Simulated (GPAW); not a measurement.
# Local fields in the response of CaF₂

Fluorite (CaF₂), cubic, space group Fm3̄m (No. 225); a = 5.462 Å. GPAW computed the response with LDA, in the random-phase approximation with local fields, on a mesh of 10 × 10 × 10 k-points, with Lorentzian lines of 0.40 eV full width, widened afterwards by a Gaussian of 0.48 eV to dampen the ripples of the k-mesh.

The dashed curve comes from the same bands and matrix elements, but takes the inner field as uniform.

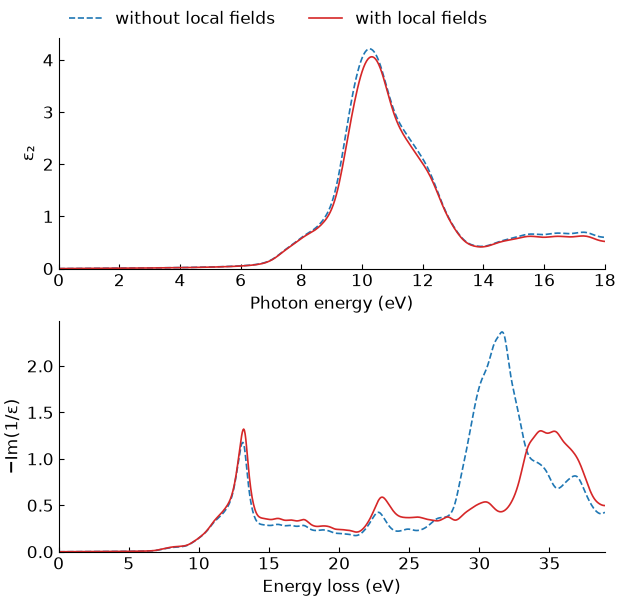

Local fields take the electrons' dielectric constant ε∞ from 2.39 to 2.26, a change of −5.4 %. Over the range shown they shrink the area under ε₂ by 5 %. The tallest peak of ε₂ stays near 10.3 eV while its height goes from 4.21 to 4.06. In the loss function the tallest peak is 1.32 high at 13.2 eV with them; without them a different peak, at 31.6 eV, is the tallest (2.37).

Weak waves in the curves can still stem from the k-mesh. The attraction between electron and hole is left out; it would move strength to lower energies. LDA as a rule gives too small a gap, so direct absorption probably starts at a higher energy in the real crystal.

Run time: 43 s on 4 MPI ranks of Arm Neoverse V1, shared host (GPAW, whole script, LDA, CaF2, 3 atoms, k-mesh 10×10×10, cutoff 600 eV, screening cutoff 50 eV).
